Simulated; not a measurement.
Run report: BN, single-point calculation

BN (R3m, 2 atoms in the cell), computed with DFT, PBEsol, plane waves, PAW, no spin polarisation.

The structure derives from a Materials Project entry.

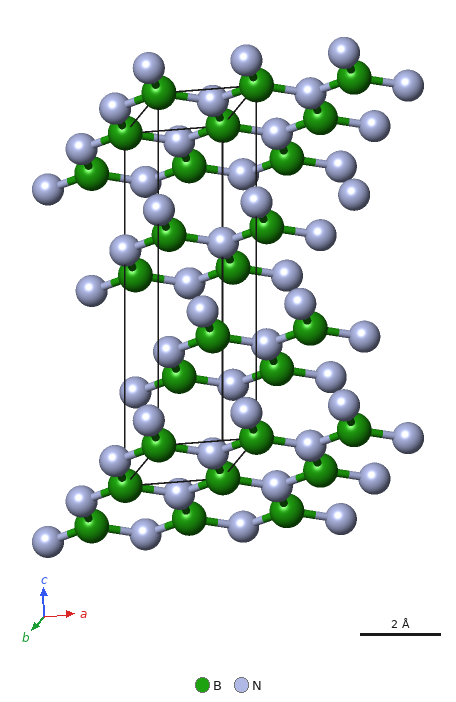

Fig. 1: The structure as given in the input (ball-and-stick view of the cell 3 times as large as that of the calculation, set on its symmetry axes, repeated 2 × 2 × 1, seen at an oblique angle; bonded neighbours outside the cell are drawn too).

**Input file**
```yaml
crystal:
  lattice:
    - [2.4918963866, 0.0016164563, -0.224414756]
    - [-1.2372497636, 2.1630483273, 0.2243817139]
    - [-0.9541076921, -0.8928760411, 3.3463707541]
  atoms:
    - { symbol: B, position: [0.9910449067, 0.9914272226, -0.0061418706] }
    - { symbol: "N", position: [0.6571040933, 0.3244567774, 0.9929468706] }
basis:
  ecutwfc: 420
kpoints:
  mp_grid: { grid: [12, 12, 12] }
hamiltonian:
  xc: pbesol
scf:
  occupations: { method: fixed }
  n_extra_bands: 8
output:
  forces: true
  eigenvalues: true
  stress: true
```

Launch command:
```bash
dft run input.yaml --threads 1 --pin off --max-ram 3072MiB --backend cpu --events-out ev --progress --plain --runs-dir out
```

**The program's output**
```
Warning: the atoms were moved onto the symmetric positions of the space group found under crystal.symmetry.tolerance 1.0e-5 (fractional; no operation is sought that the atoms, as they stand in a round, miss by more than twice it, and no atom is moved by as much as it), and the run uses the moved positions. Before a round's move an operation carried an atom to 9.66e-8 Å from where it should land, the largest such distance. Atom 0 (counting from 0) moved farthest, by 5.57e-8 Å; the longest move in fractions of the cell, of whichever atom, is 1.8e-3 of the tolerance, in 1 round. To run the atoms as typed, lower crystal.symmetry.tolerance until the operations that they miss are no longer found, or set crystal.symmetry.detect: false (a key that needs symmetry detection or time reversal refuses this as the deck is read). The positions used, in the order of the run's atom list: position: [0.9910449196, 0.9914272098, -0.0061418706]; position: [0.6571040804, 0.3244567902, 0.9929468706]; The lattice was moved too: crystal.lattice misses the space group found at crystal.symmetry.tolerance 1.0e-5 in a digit that the deck types, which is why this is a warning: making the lattice exact moves one of its numbers by a whole unit of that number's last typed decimal, or more. The operation that it misses by the most changes a squared length by the fraction 9.83e-8. The run uses the lattice that is a stretch of the typed one, with no rotation, onto the one that keeps every operation to a double's rounding (on a very oblique basis the stretch itself rounds by more); the deck's lattice vector that moved farthest moved by 6.76e-8 Å. To run the lattice as typed, set crystal.symmetry.detect: false, as for the atoms. crystal.lattice made exact, in Å and degrees: [[2.4918963554383207, 0.001616506879100704, -0.22441478822278027], [-1.237249704225274, 2.163048325380724, 0.22438174608569822], [-0.954107740062053, -0.8928760458645203, 3.346370770740931]]. Pasted over the deck's crystal.lattice, beside positions in fractional coordinates, it runs the same cell (given as lengths and angles, that cell in the form's own orientation, a rigid turn of the misfit's size from the one run here, for which a checkpoint.post_process_only pass over this run's state can be refused: where this run relaxes nothing, give such a pass this deck's own crystal.lattice, as typed; behind a relaxation, as crystal.lattice, the state's own cell, identity.cell in its checkpoint.json), and a matrix so pasted ends this notice, except on a very skew basis of the lattice, where the rounding of the pasted numbers themselves can read as a misfit: the cell is then moved again, and that move is told again. The lattice as run is in this notice's lattice.as_run_ang field (Run.prep()["deck_notices"] in Python, the deck_notice line of an events file, deck_notices of dft run --dry-run=json, or deck_notices in record.json in the deck's checkpoint.write directory).
scf.n_extra_bands = 8 over 4 filled bands (N_el = 8.0): the run solves 12 bands
Engine: dft, x86_64-unknown-linux-gnu
Pseudopotentials: kind: paw
Pseudopotential: B, paw, valence charge 3, recommended cutoff 420 eV (normal), B.paw
Pseudopotential: N, paw, valence charge 5, recommended cutoff 420 eV (normal), N.paw
Functional definition: PBEsol
  exchange = pbesol_x
  correlation = pbesol_c
Crystal: 2 atoms, lattice volume = 17.832 Å³
Basis set: ecut = 420 eV, 347 PW (Γ), exchange–correlation on 36×36×50 points (8 copies of the dense FFT grid, shifted against one another)
Bands: 12, of which v1, the nominal top of the filled ones, is band 4 counted from 1 (3 counted from 0)
Symmetry: 6 space group operations
Space group: R3m (ITA 160), of the structure as read, at distance tolerance 2.6e-5 Å
k-points: 189 of 1728 (time reversal used)
Non-local potential: B, projectors of the file, l = 0: 2, l = 1: 2, l = 2: 1
Non-local potential: N, projectors of the file, l = 0: 2, l = 1: 2, l = 2: 1
PAW form: soft (Blöchl's): semilocal exchange-correlation on the pseudo side does not see the compensation charge
PAW frozen core: B, regenerated for the run's functional, and the local potential with it (the file was generated under x = pbe(κ = 0.804, μ = 0.2195149727645171), c = pbe(β = 0.06672455060314922))
PAW frozen core: N, regenerated for the run's functional, and the local potential with it (the file was generated under x = pbe(κ = 0.804, μ = 0.2195149727645171), c = pbe(β = 0.06672455060314922))
PAW one-centre angular grid: B, 110 points (default); XC on 64 Gauss nodes
PAW one-centre angular grid: N, 110 points (default); XC on 64 Gauss nodes
Initial density: superposition of atomic densities (neutral atoms: chi_scale 0, normalization atom), corrected by the library's trained network
Initial wavefunctions: pseudopotential atomic-orbital guess
Functional: x = pbesol(κ = 0.804, μ = 0.12345679012345678), c = pbesol(β = 0.046)
SCF iter   1: F=—  HF=-533.779578 eV  |F-HF|=—  |Δ(HF+E_count)|=         —  Δρ=8.94e-3  dr2=1.29e-2  ethr=1.77e-3  ⟨swp⟩=4.0  Hψ=10640  notcnv=0  defer=1089
preconditioner: auto → none  [insulator: Δε(μ)=4.046 eV  Ē_g=24.039 eV  n_scr=2 (ndim 8)  ℏωp=24.9 eV  f_vac=0.000  ε∞_Penn≈2.1]
SCF iter   2: F=—  HF=-533.776830 eV  |F-HF|=—  |Δ(HF+E_count)|=   2.75e-3  Δρ=3.14e-3  dr2=1.23e-3  ethr=1.61e-4  ⟨swp⟩=2.2  Hψ=4258  notcnv=0  defer=1127
SCF iter   3: F=—  HF=-533.776566 eV  |F-HF|=—  |Δ(HF+E_count)|=   2.63e-4  Δρ=8.70e-4  dr2=8.33e-5  ethr=1.54e-5  ⟨swp⟩=2.7  Hψ=2756  notcnv=0  defer=1127
SCF iter   4: F=—  HF=-533.776625 eV  |F-HF|=—  |Δ(HF+E_count)|=   5.81e-5  Δρ=1.50e-4  dr2=1.86e-6  ethr=1.04e-6  ⟨swp⟩=2.6  Hψ=2708  notcnv=0  defer=1115
iter 5 did not close the SCF: its close was put off for the readings that it lacked (scf_convergence_deferred on its scf_iter line)
SCF iter   5: F=-533.776629 eV  HF=-533.776628 eV  |F-HF|=7.33e-8  |Δ(HF+E_count)|=   3.95e-6  Δρ=1.84e-5  dr2=2.01e-8  ethr=2.33e-8  ⟨swp⟩=2.7  Hψ=2436  notcnv=0  defer=1131
SCF iter   6: F=-533.776629 eV  HF=-533.776629 eV  |F-HF|=2.28e-10  |Δ(HF+E_count)|=   8.04e-8  Δρ=1.36e-6  dr2=3.04e-10  ethr=2.51e-10  ⟨swp⟩=7.3  Hψ=13133  notcnv=0
SCF 1 converged in 6 iterations: F = -533.776629 eV  dr2 = 3.04e-10
  greatest PAW one-centre occupation: 0.795 electrons in one spin orbital (limit 2), on the N atom at site 1 (counted from 0), in its partial waves of l = 0
SCF converged after 6 iterations
Free energy (F): -533.776629 eV
Harris-Foulkes:  -533.776629 eV  (|F-HF|=2.28e-10)
Internal energy: -533.776629 eV  (E = F + TS)
E sigma→0 (E₀):  -533.776629 eV
Fermi energy:    4.737748 eV
--- Per-component energies (eV) ---
  E_band       = -18.784438
  E_kinetic    = 182.900233
  E_local      = -340.825870  (includes V_loc(G=0)·N_el)
  E_nonlocal   = 58.025690
  E_hartree    = 108.914957
  E_xc         = -91.259793
  E_vxc        = -113.726533  (∫ρ·V_xc dr)
  E_paw        = -198.941021  (= ΣΔE_a)
  E_vpaw       = -22.988053  (= ΣTr[D̂ρ^β])
  E_aug_tail   = 0.000097  (compensation charges beyond the density's cutoff)
  E_ewald      = -252.633733
  E_core_change = 0.042810  (= ΣΔE_core)
  E_smearing   = -0.000000  (= −TS)
  E_closure    = 0.000000  (closes the sum)
  Σ components = -533.776629   (vs F -533.776629, Δ=0.00e0)
--- Forces (eV/Å), atoms counted from 1 ---
  atom   1  B     -0.00000015     0.00000009    -0.00000169
  atom   2  N      0.00000344    -0.00000199     0.00003816
  max |Σ_I F_I| component: 3.65e-5 eV/Å
--- Stress (GPa, compression-positive) ---
        1.000711       0.000037      -0.000714
        0.000037       1.000754       0.000414
       -0.000714       0.000414       0.992853
  P = ⅓ Tr σ = 0.9981 GPa (9.981 kbar)
--- Band table (eV; the first three rows and the last of 189) ---
  k-point 0: bands = ["-13.0156", "0.6886", "3.4917", "3.4917", "9.8667", "16.4196", "16.4196", "17.9026", "19.5865", "30.4496", "33.0587", "33.5786"]
  k-point 1: bands = ["-12.9953", "0.4941", "3.4903", "3.4903", "10.2031", "16.4141", "16.4141", "17.8746", "19.6420", "30.3863", "32.9058", "33.5771"]
  k-point 2: bands = ["-12.9389", "0.0088", "3.4859", "3.4859", "11.0991", "16.3984", "16.3984", "17.7923", "19.8128", "30.2033", "32.3379", "33.6490"]
  k-point 188: bands = ["-9.1390", "-3.1927", "-2.3537", "4.7352", "9.3962", "16.6235", "18.8645", "20.7505", "22.9133", "24.7309", "26.5928", "30.8082"]
```

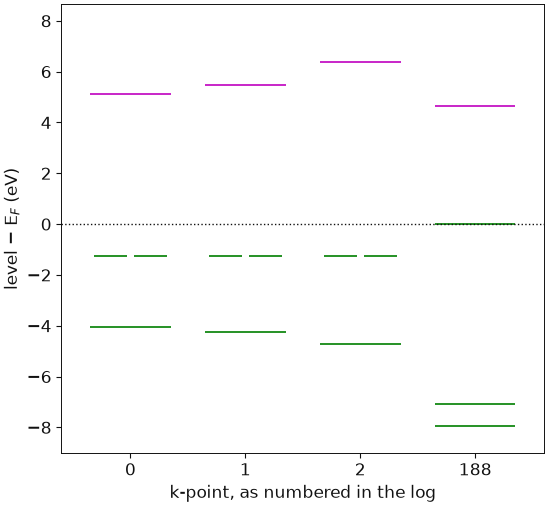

Fig. 2: Kohn–Sham levels near the Fermi level (dotted) at the few k-points that the log prints; levels within 0.02 eV of each other stand side by side. Among these points the highest filled and lowest empty levels are 4.66 eV apart; the gap on the full mesh, 4.14 eV, has an edge at a point that isn't printed.

**Results in brief**

```csv
quantity,value
outcome,converged
space group (tolerance 0.01 Å),R3m (160)
electrons treated,8
free energy,−533.7766 eV
Fermi energy,4.738 eV
gap on the k-point mesh,4.14 eV
pressure,1.00 GPa
largest force (length of the vector),under 0.001 eV/Å
hardware,"1 thread of AMD EPYC (Zen 3), 64 GiB of memory available, shared host"
wall time,4.3 s
peak memory,0.36 GiB
```

Settings chosen away from the usual ones: scf.n_extra_bands set to 8. Warnings of the run: the structure was made exactly symmetric.
